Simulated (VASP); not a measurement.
# Band-edge properties of ZnS

Aim: the gap of ZnS, the masses at its band edges and their response to strain. The start is a cell from a database of measured crystal structures.

Main program and level: VASP 6.6.1; PBEsol; plane waves and PAW (Zn, S), in the first sound run; inputs show where later runs differ.

**What experiment says.**

“Electronic, vibrational, and thermodynamic properties of ZnS (zincblende and rocksalt structure)” (2009, arxiv:0911.5022) quotes from earlier work for ZnS, zincblende (literature value, sample not described, 19 K): band gap (direct gap E0 at Gamma) 3.85 eV [literature value at 19 K; includes electron-phonon renormalization, which the paper puts …].

The database entry behind the starting cell differs from later determinations by our own check (about 0.1 % short), so it need not match the best structure at ambient conditions.

**1. Set-up**

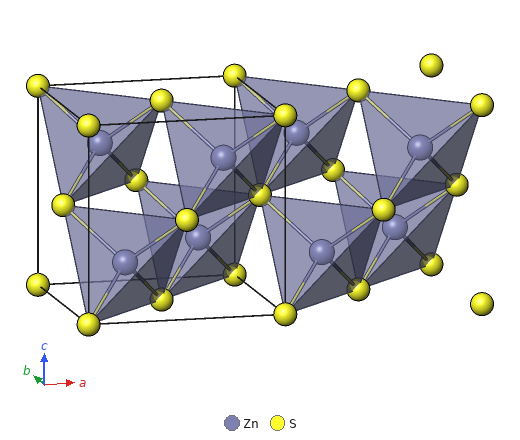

The cell as given, slightly off an axis (zinc blue, sulfur yellow). 2×1×1 cells are drawn. This picture shows the conventional cell, with its axes. Bonds to atoms that aren't drawn are left out. Some periodic images of atoms are drawn too.

**2. Relaxation of the atoms**

The cell is kept as given; the atoms are relaxed first, so that no residual force shifts the band edges.

The input, INCAR:

```
SYSTEM = ZnS
PREC = Accurate
ENCUT = 400
EDIFF = 1E-06
NELM = 100
ISMEAR = 0
SIGMA = 0.02
LREAL = .FALSE.
ALGO = Normal
GGA = PS
NBANDS = 15
LORBIT = 11
LWAVE = .FALSE.
LCHARG = .FALSE.
KPAR = 4
IBRION = 2
NSW = 40
ISIF = 2
EDIFFG = -0.005
```

The input, POSCAR:

```
ZnS
1.0
    0.0000000000      2.7020000000      2.7020000000
    2.7020000000      0.0000000000      2.7020000000
    2.7020000000      2.7020000000      0.0000000000
Zn S
1 1
Direct
    0.7500000000      0.7500000000      0.7500000000
    0.0000000000      0.0000000000      0.0000000000
```

The input, KPOINTS:

```
Automatic mesh
0
Gamma
10 10 10
0 0 0
```

Potentials, in the order of the species: Zn and S (PBE family, release 64).

Command:

```sh
$ mpirun -np 4 vasp_std
```

Output:

```text
[banner, memory and clock lines left out]
running    4 mpi-ranks, on    1 nodes
 distrk:  each k-point on    1 cores,    4 groups
 distr:  one band on    1 cores,    1 groups

 POSCAR found type information on POSCAR ZnS
 POSCAR found :  2 types and       2 ions
|                                                                             |
|               ----> ADVICE to this user running VASP <----                  |
|                                                                             |
|     You enforced a specific xc type in the INCAR file but a different       |
|     [... a line on the potential file left out ...]
|     I HOPE YOU KNOW WHAT YOU ARE DOING!                                     |
|                                                                             |

 LDA part: xc-table for (Slater+PW92), standard interpolation
 POSCAR, INCAR and KPOINTS ok, starting setup
 FFT: planning ... GRIDC
 FFT: planning ... GRID_SOFT
 FFT: planning ... GRID
 WAVECAR not read
 entering main loop
       N       E                     dE             d eps       ncg     rms          rms(c)
DAV:   1     0.721595603672E+02    0.72160E+02   -0.73093E+03  1410   0.117E+03
DAV:   2    -0.347165426769E+01   -0.75631E+02   -0.71005E+02  1564   0.233E+02
DAV:   3    -0.794105652408E+01   -0.44694E+01   -0.44474E+01  1753   0.569E+01
DAV:   4    -0.798587165411E+01   -0.44815E-01   -0.44801E-01  1669   0.593E+00
DAV:   5    -0.798637429723E+01   -0.50264E-03   -0.50263E-03  1809   0.613E-01    0.664E+00
DAV:   6    -0.760295848629E+01    0.38342E+00   -0.83547E-01  2041   0.342E+01    0.522E+00
DAV:   7    -0.758417304207E+01    0.18785E-01   -0.24523E-01  1620   0.505E+00    0.254E+00
DAV:   8    -0.758095195228E+01    0.32211E-02   -0.50911E-03  1967   0.879E-01    0.609E-01
DAV:   9    -0.758078153253E+01    0.17042E-03   -0.92453E-04  1648   0.278E-01    0.932E-02
DAV:  10    -0.758086824669E+01   -0.86714E-04   -0.15532E-04  1677   0.974E-02    0.292E-02
DAV:  11    -0.758086086647E+01    0.73802E-05   -0.22850E-05  1746   0.411E-02    0.666E-03
DAV:  12    -0.758086113336E+01   -0.26689E-06   -0.28163E-06  1662   0.189E-02
   1 F= -.75808611E+01 E0= -.75808611E+01  d E =-.758086E+01
 curvature:   0.00 expect dE= 0.000E+00 dE for cont linesearch  0.000E+00
 trial: gam= 0.00000 g(F)=  0.237E-46 g(S)=  0.000E+00 ort = 0.000E+00 (trialstep = 0.100E+01)
 search vector abs. value=  0.100E-09
 reached required accuracy - stopping structural energy minimisation
```

The job ended after 9 s (4 MPI ranks of Intel Xeon Platinum 8259CL at 2.50GHz (Skylake/Cascade Lake), shared host; peak memory 0.6 GiB; 32 s of CPU time).

The logs omit lines about the potential files and the build; timing stands in the text.

OUTCAR, selected parts (step 2):

```text
ion  position               nearest neighbor table
   1  0.750  0.750  0.750-   2 2.34   2 2.34   2 2.34   2 2.34
   2  0.000  0.000  0.000-   1 2.34   1 2.34   1 2.34   1 2.34

  LATTYP: Found a face centered cubic cell.
 ALAT       =     5.4040000000

 Subroutine GETGRP returns: Found 24 space group operations
 (whereof 24 operations were pure point group operations)

The static configuration has the point symmetry T_d .

 Found     47 irreducible k-points:

   k-points           NKPTS =     47   k-points in BZ     NKDIM =     47   number of bands    NBANDS=     15

   dimension x,y,z NGX =    28 NGY =   28 NGZ =   28
   dimension x,y,z NGXF=    56 NGYF=   56 NGZF=   56

   ENCUT  =  400.0 eV  29.40 Ry    5.42 a.u.   6.23  6.23  6.23*2*pi/ulx,y,z

   NELECT =      18.0000    total number of electrons

 k-points in reciprocal lattice and weights: Automatic mesh
   0.00000000  0.00000000  0.00000000       0.001
   0.10000000  0.00000000  0.00000000       0.008
   0.20000000  0.00000000  0.00000000       0.008
   0.30000000  0.00000000  0.00000000       0.008
   0.40000000  0.00000000  0.00000000       0.008
   0.50000000  0.00000000  0.00000000       0.004
   0.10000000  0.10000000  0.00000000       0.006
   0.20000000  0.10000000  0.00000000       0.024
   0.30000000  0.10000000  0.00000000       0.024
[...]
-0.30000000  0.40000000  0.20000000       0.024
  -0.30000000  0.50000000  0.20000000       0.012

 average (electrostatic) potential at core
       1 -36.0795       2 -88.6908

 E-fermi :   2.1788

 k-point     1 :       0.0000    0.0000    0.0000
  band No.  band energies     occupation
    ...
      5      -3.8557      2.00000
      6      -3.8557      2.00000
      7       2.0142      2.00000
      8       2.0142      2.00000
      9       2.0142      2.00000
     10       3.9896      0.00000
     11       8.3199      0.00000
     12       8.3199      0.00000
     13       8.3199      0.00000
     14      13.6547      0.00000
    ...

 k-point     2 :       0.1000    0.0000    0.0000
  band No.  band energies     occupation
    ...
      5      -3.8571      2.00000
      6      -3.8571      2.00000
      7       1.1985      2.00000
      8       1.9153      2.00000
      9       1.9153      2.00000
     10       4.6214      0.00000
     11       8.2212      0.00000
     12       8.4925      0.00000
     13       8.4926      0.00000
     14      13.2780      0.00000
    ...

 k-point     3 :       0.2000    0.0000    0.0000
  band No.  band energies     occupation
    ...
      5      -3.8572      2.00000
      6      -3.8572      2.00000
      7      -0.1737      2.00000
      8       1.6757      2.00000
      9       1.6757      2.00000
     10       5.2769      0.00000
     11       8.4399      0.00000
     12       8.8345      0.00000
     13       8.8345      0.00000
     14      12.8422      0.00000
    ...

  Total       -0.4991497     -0.4991497     -0.4991497     -0.0000000     -0.0000000     -0.0000000
  in kB      -20.2700761    -20.2700761    -20.2700761     -0.0000000     -0.0000000     -0.0000000
  external PRESSURE =     -20.2700761 kB  Pullay stress =       0.0000000 kB

  energy-cutoff  :      400.00
  volume of cell :       39.45
      direct lattice vectors                 reciprocal lattice vectors
     0.000000000  2.702000000  2.702000000    -0.185048113  0.185048113  0.185048113
     2.702000000  0.000000000  2.702000000     0.185048113 -0.185048113  0.185048113
     2.702000000  2.702000000  0.000000000     0.185048113  0.185048113 -0.185048113

 POSITION                                       TOTAL-FORCE (eV/Angst)
 -----------------------------------------------------------------------------------
      4.05300      4.05300      4.05300         0.000000     -0.000000     -0.000000
      0.00000      0.00000      0.00000        -0.000000      0.000000      0.000000
 -----------------------------------------------------------------------------------
    total drift:                                0.000001      0.000001      0.000001

  FREE ENERGIE OF THE ION-ELECTRON SYSTEM (eV)
  ---------------------------------------------------
  free  energy   TOTEN  =        -7.5808611334 eV

  energy  without entropy=       -7.5808611334  energy(sigma->0) =       -7.58086113

 reached required accuracy - stopping structural energy minimisation

 total charge
# of ion       s       p       d       tot
------------------------------------------
    1        0.526   0.482   9.797  10.805
    2        1.310   2.408   0.000   3.717
--------------------------------------------------
tot          1.835   2.890   9.797  14.522

[... 3 further parts left out ...]
```

CONTCAR:

```
ZnS
   1.00000000000000
     0.0000000000000000    2.7020000000000000    2.7020000000000000
     2.7020000000000000    0.0000000000000000    2.7020000000000000
     2.7020000000000000    2.7020000000000000    0.0000000000000000
  Zn              S
     1     1
Direct
     0.7500000000000000    0.7500000000000000    0.7500000000000000
     0.0000000000000000    0.0000000000000000    0.0000000000000000
```

The gap is read on the k-mesh alone, so it is an upper bound where the band edges lie off the mesh. The PAW data sets were made with PBE, which is usual practice but a small mismatch for other functionals. The run keeps the 24 symmetry operations of its start, so it cannot find a distortion of lower symmetry.

The forces vanish from the start, and no atom moves.

Numbers from this step:

```yaml
scf_cycles: 12
electrons: 18
bands: 15
irreducible_k_points: 47
symmetry_operations: 24
free_energy_toten: -7.581 eV
fermi_energy: 2.179 eV
pressure: -2.027 GPa
metallic: no
valence_top_at_k: 0, 0, 0
conduction_bottom_at_k: 0, 0, 0
least_direct_gap_at_k: 0, 0, 0
gap_on_the_k_mesh: 1.975 eV
least_direct_gap_on_the_k_mesh: 1.975 eV
```

**3. Bands on a dense mesh**

A dense even mesh and a path are solved together, since either alone can miss a band edge.

INCAR: that of step 2 with these lines changed.

```diff
@@ -10,3 +10,3 @@
 GGA = PS
-NBANDS = 15
+NBANDS = 21
 LORBIT = 11
@@ -15,5 +15,2 @@
 KPAR = 4
-IBRION = 2
-NSW = 40
 ISIF = 2
-EDIFFG = -0.005
```

POSCAR is that of step 2.

The input, KPOINTS:

```
Automatic mesh
0
Gamma
12 12 12
0 0 0
```

The input, KPOINTS_OPT:

```
Line mode
24
Line-mode
Reciprocal
  0.00000000   0.00000000   0.00000000 GAMMA
  0.50000000   0.00000000   0.50000000 X

  0.50000000   0.00000000   0.50000000 X
  0.50000000   0.25000000   0.75000000 W

  0.50000000   0.25000000   0.75000000 W
  0.37500000   0.37500000   0.75000000 K

  0.37500000   0.37500000   0.75000000 K
  0.00000000   0.00000000   0.00000000 GAMMA

  0.00000000   0.00000000   0.00000000 GAMMA
  0.50000000   0.50000000   0.50000000 L

  0.50000000   0.50000000   0.50000000 L
  0.62500000   0.25000000   0.62500000 U

  0.62500000   0.25000000   0.62500000 U
  0.50000000   0.25000000   0.75000000 W

  0.50000000   0.25000000   0.75000000 W
  0.50000000   0.50000000   0.50000000 L

  0.50000000   0.50000000   0.50000000 L
  0.37500000   0.37500000   0.75000000 K

  0.62500000   0.25000000   0.62500000 U
  0.50000000   0.00000000   0.50000000 X
```

Command:

```sh
$ mpirun -np 4 vasp_std
```

Output:

```text
[banner, memory and clock lines left out]
running    4 mpi-ranks, on    1 nodes
 distrk:  each k-point on    1 cores,    4 groups
 distr:  one band on    1 cores,    1 groups

 POSCAR found type information on POSCAR ZnS
 POSCAR found :  2 types and       2 ions
 [... a notice as in an earlier step ...]

 LDA part: xc-table for (Slater+PW92), standard interpolation
 POSCAR, INCAR and KPOINTS ok, starting setup
 FFT: planning ... GRIDC
 FFT: planning ... GRID_SOFT
 FFT: planning ... GRID
 WAVECAR not read
 entering main loop
       N       E                     dE             d eps       ncg     rms          rms(c)
DAV:   1     0.907171542368E+02    0.90717E+02   -0.67196E+03  3055   0.845E+02
DAV:   2    -0.562950710408E+00   -0.91280E+02   -0.82628E+02  3171   0.213E+02
DAV:   3    -0.789859356237E+01   -0.73356E+01   -0.72448E+01  3616   0.563E+01
DAV:   4    -0.798596412951E+01   -0.87371E-01   -0.87306E-01  3499   0.612E+00
DAV:   5    -0.798641006156E+01   -0.44593E-03   -0.44592E-03  3541   0.453E-01    0.664E+00
DAV:   6    -0.760915204847E+01    0.37726E+00   -0.51614E-01  4106   0.245E+01    0.523E+00
DAV:   7    -0.758481696582E+01    0.24335E-01   -0.13939E-01  3535   0.345E+00    0.255E+00
DAV:   8    -0.758100741423E+01    0.38096E-02   -0.51123E-03  4211   0.108E+00    0.514E-01
DAV:   9    -0.758083558067E+01    0.17183E-03   -0.12616E-03  3484   0.216E-01    0.763E-02
DAV:  10    -0.758091280814E+01   -0.77227E-04   -0.15206E-04  3447   0.739E-02    0.569E-02
DAV:  11    -0.758091215470E+01    0.65345E-06   -0.16799E-05  3903   0.440E-02    0.927E-03
DAV:  12    -0.758091224036E+01   -0.85666E-07   -0.24211E-06  3532   0.920E-03
   1 F= -.75809122E+01 E0= -.75809122E+01  d E =-.245142E-38
 Start KPOINTS_OPT (optional k-point list driver)
k-point batch [1-72\240]
       N       E                     dE             ncg
DAV:   1     0.247901345586E+04   -0.34457E+05     3050
DAV:   2    -0.410733354371E+04   -0.65863E+04     3121
DAV:   3    -0.462033543450E+04   -0.51300E+03     3695
DAV:   4    -0.462597805671E+04   -0.56426E+01     3479
DAV:   5    -0.462600565470E+04   -0.27598E-01     3618
DAV:   6    -0.462600587108E+04   -0.21638E-03     3711
DAV:   7    -0.462600587295E+04   -0.18683E-05     3088
DAV:   8    -0.462600587313E+04   -0.18042E-06     2737
[...]
k-point batch [217-240\240]
       N       E                     dE             ncg
DAV:   1     0.284371983616E+05   -0.13891E+05     1021
DAV:   2     0.262488810122E+05   -0.21883E+04     1036
DAV:   3     0.260818634478E+05   -0.16702E+03     1327
DAV:   4     0.260800636761E+05   -0.17998E+01     1128
DAV:   5     0.260800548485E+05   -0.88276E-02     1204
DAV:   6     0.260800547738E+05   -0.74685E-04     1143
DAV:   7     0.260800547731E+05   -0.72566E-06     1083
```

It took 40 s on 4 MPI ranks; peak memory 0.76 GiB.

OUTCAR, selected parts (step 3):

```text
The static configuration has the point symmetry T_d .

 Found     72 irreducible k-points:

   k-points           NKPTS =     72   k-points in BZ     NKDIM =     72   number of bands    NBANDS=     21

   NELECT =      18.0000    total number of electrons

 E-fermi :   2.1907

 k-point     1 :       0.0000    0.0000    0.0000
  band No.  band energies     occupation
    ...
      5      -3.8555      2.00000
      6      -3.8555      2.00000
      7       2.0139      2.00000
      8       2.0139      2.00000
      9       2.0139      2.00000
     10       3.9894      0.00000
     11       8.3199      0.00000
     12       8.3199      0.00000
     13       8.3199      0.00000
     14      13.6511      0.00000
    ...

 k-point     2 :       0.0833    0.0000    0.0000
  band No.  band energies     occupation
    ...
      5      -3.8564      2.00000
      6      -3.8564      2.00000
      7       1.4047      2.00000
      8       1.9441      2.00000
      9       1.9441      2.00000
     10       4.4744      0.00000
     11       8.2387      0.00000
     12       8.4431      0.00000
     13       8.4431      0.00000
     14      13.3887      0.00000
    ...

  Total       -0.5068950     -0.5068950     -0.5068950      0.0000000      0.0000000     -0.0000000
  in kB      -20.5846055    -20.5846055    -20.5846055      0.0000000      0.0000000     -0.0000000
  external PRESSURE =     -20.5846055 kB  Pullay stress =       0.0000000 kB

 POSITION                                       TOTAL-FORCE (eV/Angst)
 -----------------------------------------------------------------------------------
      4.05300      4.05300      4.05300         0.000000      0.000000      0.000000
      0.00000      0.00000      0.00000        -0.000000     -0.000000     -0.000000
 -----------------------------------------------------------------------------------
    total drift:                                0.000002      0.000002      0.000002

  FREE ENERGIE OF THE ION-ELECTRON SYSTEM (eV)
  ---------------------------------------------------
  free  energy   TOTEN  =        -7.5809122404 eV

  energy  without entropy=       -7.5809122404  energy(sigma->0) =       -7.58091224

[... 7 parts as in an earlier step ...]

[... 6 further parts left out ...]
```

This step gave:

| Quantity | Value |
| --- | --- |
| bands | 21 |
| irreducible k-points | 72 |
| Fermi energy | 2.191 eV |
| pressure | -2.058 GPa |
| least gap on mesh and path | 1.975 eV |
| least direct gap on mesh and path | 1.975 eV |

Electronic bands along the path, in eV, zero at the valence-band top; v1 is the highest filled band, c1 the lowest empty one:

| point | v4 | v3 | v2 | v1 | c1 | c2 | c3 | c4 |
| --- | --- | --- | --- | --- | --- | --- | --- | --- |
| Γ | -5.87 | 0.00 | 0.00 | 0.00 | 1.98 | 6.31 | 6.31 | 6.31 |
| X | -5.65 | -4.61 | -2.25 | -2.25 | 3.24 | 3.97 | 10.83 | 11.87 |
| W | -5.46 | -4.64 | -2.80 | -2.76 | 5.57 | 5.99 | 7.75 | 8.09 |
| K | -5.52 | -4.67 | -3.17 | -1.83 | 3.99 | 5.88 | 9.26 | 9.71 |
| Γ | -5.87 | 0.00 | 0.00 | 0.00 | 1.98 | 6.31 | 6.31 | 6.31 |
| L | -5.67 | -5.36 | -0.88 | -0.88 | 3.19 | 6.83 | 6.83 | 8.70 |
| U | -5.52 | -4.67 | -3.17 | -1.83 | 3.99 | 5.88 | 9.26 | 9.71 |
| W | -5.46 | -4.64 | -2.80 | -2.76 | 5.57 | 5.99 | 7.75 | 8.09 |
| L | -5.67 | -5.36 | -0.88 | -0.88 | 3.19 | 6.83 | 6.83 | 8.70 |
| K | -5.52 | -4.67 | -3.17 | -1.83 | 3.99 | 5.88 | 9.26 | 9.71 |
| jump to U | -5.52 | -4.67 | -3.17 | -1.83 | 3.99 | 5.88 | 9.26 | 9.71 |
| X | -5.65 | -4.61 | -2.25 | -2.25 | 3.24 | 3.97 | 10.83 | 11.87 |

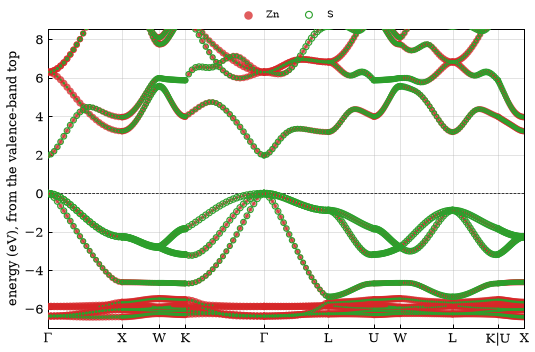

Electronic bands along the path; dots are coloured as in the legend, and their area grows with the weight.

The path shows a direct gap of 1.98 eV (valence top at Γ, conduction bottom at Γ).

(Part 1 of 7 ends here.)

[Lines on the potential files, build, host, timing and source positions are cut from VASP's logs without a mark.]

[Logs are printed without paths, hosts, clocks, repeated set-up lines and the standing remarks that a program may print on its own settings, such as how far it seeks lower states.]

[Hosts, paths, dates, database ids (printed as entryN), source tags and the programs' standing remarks are cut or masked in the printed files.]

[In band tables of VASP the shares of atoms and orbitals are scaled to a sum of 1 inside the atoms' spheres.]
